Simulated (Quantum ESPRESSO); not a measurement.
# Neighbours in Nb₂N, shell by shell

Nb₂N in the trigonal space group P3̄1m, a = 5.228 Å and c = 4.908 Å. Cell and atoms were relaxed with PBEsol with D3(BJ) dispersion in Quantum ESPRESSO.

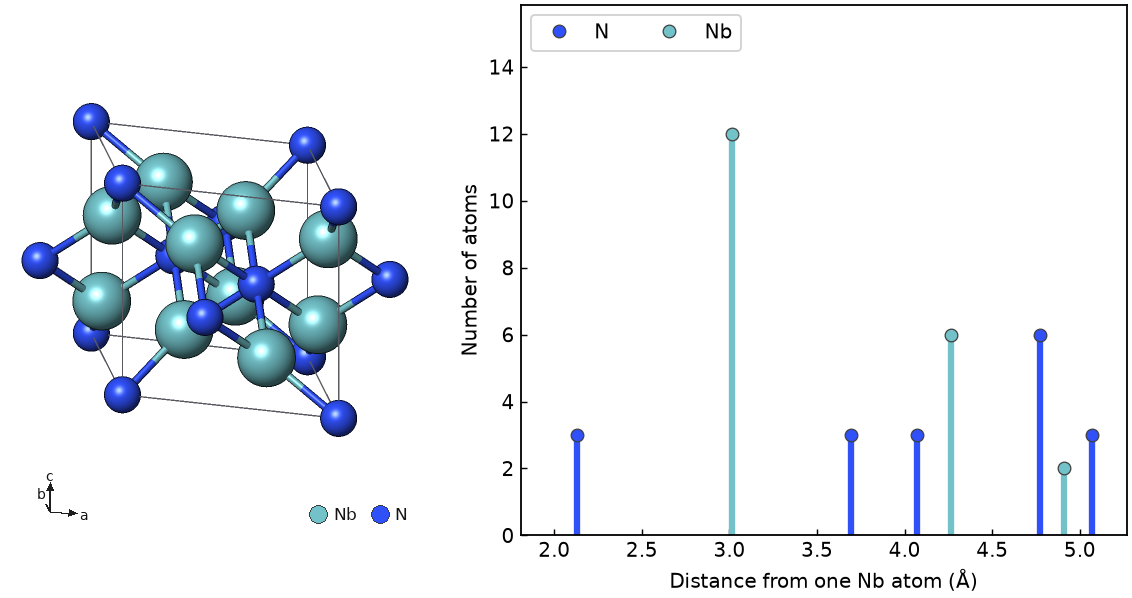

Counting outward from one Nb, the atoms come in shells: 3 N at 2.13 Å, 12 Nb at 3.01 Å, 3 N at 3.70 Å and 3 N at 4.07 Å. These are the distances at which a pair distribution function of the crystal peaks. The nearest other Nb atoms lie 3.01 Å away, 1.41 times as far as the first shell.

| distance (Å) | element | atoms |
| --- | --- | --- |
| 2.133 | N | 3 |
| 3.014 | Nb | 12 |
| 3.696 | N | 3 |
| 4.071 | N | 3 |
| 4.263 | Nb | 6 |
| 4.772 | N | 6 |
| 4.908 | Nb | 2 |
| 5.068 | N | 3 |

The run says nothing on whether this crystal structure is the stable one.

Cost of the run (Quantum ESPRESSO's pw.x, cell relaxation, PBEsol+D3(BJ), Nb2N, 9 atoms, k-mesh 6×6×6, cutoff 612.3 eV): 5.3 min of wall time on 4 MPI ranks of Arm Neoverse V2, shared host.

[This study's Quantum ESPRESSO runs used version 7.5.]
